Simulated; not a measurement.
**Run report: CH2B2OS, single-point calculation**

System: CH2B2OS.
Method: RKS PBE-D4/def2-TZVPP.

The geometry is a minimum found at another level. The geometry comes from this level: PBE0-D4/def2-TZVP.

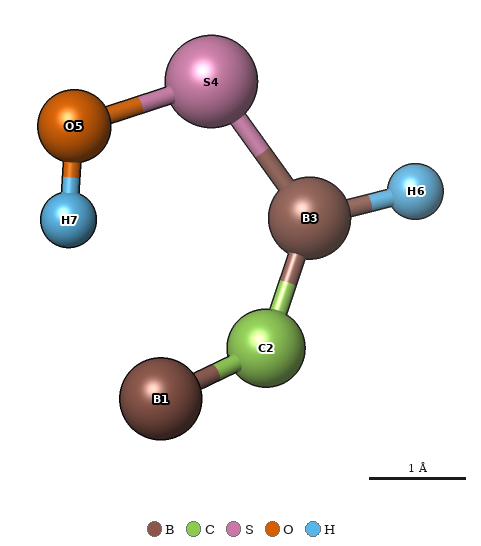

The structure as given in the input (ball-and-stick view, seen at a tilt; atoms are numbered from 1 in the order of the input).

## The input
```yaml
crystal:
  periodic: [false, false, false]
  atoms:
    - {symbol: B, position_ang: [-0.092492, 1.060247, -1.680648]}
    - {symbol: C, position_ang: [-0.948567, 0.824174, -0.595336]}
    - {symbol: B, position_ang: [-0.781078, 0.158255, 0.701074]}
    - {symbol: S, position_ang: [0.579526, -0.917165, 1.084318]}
    - {symbol: O, position_ang: [1.601064, -0.926876, -0.183852]}
    - {symbol: H, position_ang: [-1.533006, 0.285428, 1.626887]}
    - {symbol: H, position_ang: [1.174542, -0.484073, -0.952424]}
basis:
  gaussian: {orbitals: def2-TZVPP}
hamiltonian: {xc: pbe, dispersion: d4}
```

Launched with:
```bash
dft run in.yaml --threads 2 --pin off --events-out ev --progress --plain --max-ram 4352MiB
```

## What the program printed
```
Functional definition: PBE
  name "PBE"
  cite "Perdew, Burke & Ernzerhof, Phys. Rev. Lett. 77, 3865 (1996) doi:10.1103/PhysRevLett.77.3865"
  parent pbe
  parameter kappa = 0.804
  parameter beta = 0.06672455060314922
  exchange = pbe_x(kappa = kappa, mu = beta*pi^2/3)
  correlation = pbe_c(beta = beta)
1071 factors; their error is unknown
mean field evaluation 1: about -15264.1297 eV, gradient 1.0e2 eV
mean field evaluation 2: about -15108.5574 eV, gradient 2.0e2 eV
mean field evaluation 4: about -15244.5837 eV, gradient 1.1e2 eV
mean field evaluation 8: about -15280.7850 eV, gradient 4.4e1 eV
mean field evaluation 16: about -15290.5730 eV, gradient 7.1e-3 eV
mean field evaluation 32: about -15290.4575 eV, gradient 4.9e0 eV
mean field -15290.56251688 eV, -561.9178081797 hartree, gradient 2.2e-5 eV, S^2 0.000000; 2 other end points of the search recorded, 0 dependent functions left out
reference -15290.56255605 eV, -561.9178096192 hartree; 21, 21 occupied and 173, 173 virtual orbitals, 1071 factors
Total energy: -15290.75239989 eV, -561.9247862516 hartree
```

## Key numbers

```csv
quantity,value
outcome,converged
total energy,−15290.7524 eV
mean-field energy,−15290.5626 eV
dispersion energy,−0.1898 eV
SCF solution under orbital rotations,stable
hardware,"2 threads of Intel Xeon @ 2.50GHz, 163 GiB of memory available, shared host"
wall time,6 s (CPU time 11 s)
peak memory,0.27 GiB
```
